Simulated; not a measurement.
# Bands of GeS along high-symmetry lines

Four layers of GeS, with a = 3.646 Å and b = 4.299 Å in the plane. The bands below were calculated with the PBE functional (a plane-wave cutoff of 1080 eV and 8 × 8 × 1 k-points). Dots are the computed points. Zero is the top of the valence band.

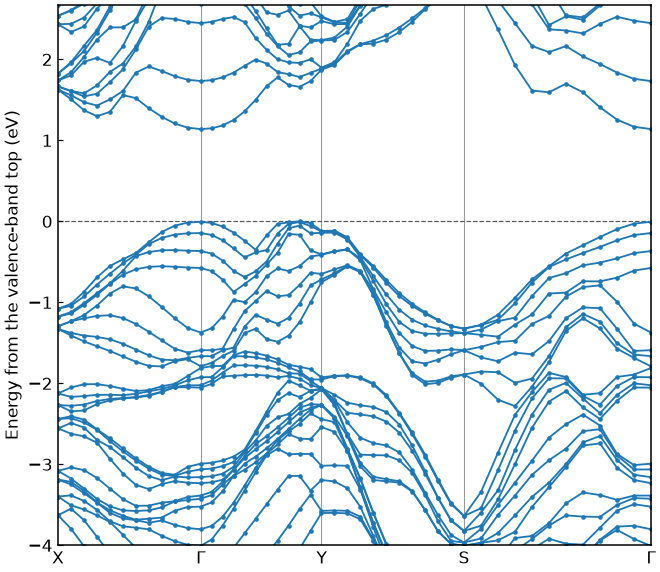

## Exercises

1. Where on the path does the valence band peak?
2. Where does the lowest empty state lie?
3. Is the gap on this path direct, and how large is it?

## Answers

1. Between Y and Γ (about 18 % of the way from Y). Another maximum, at Γ, lies only 6 meV lower.
2. At Γ.
3. It is indirect, but only by 6 meV: 1.14 eV.

Gaps from PBE tend to fall short of measured ones, often by a third or more. The run leaves out spin–orbit coupling, which splits some of these bands by up to a few tenths of an eV.

Run time: 7.4 min on 4 threads of Arm Neoverse V2, shared host (SCF and bands, PBE, GeS, 16 atoms, k-mesh 8×8×1, cutoff 1080 eV).
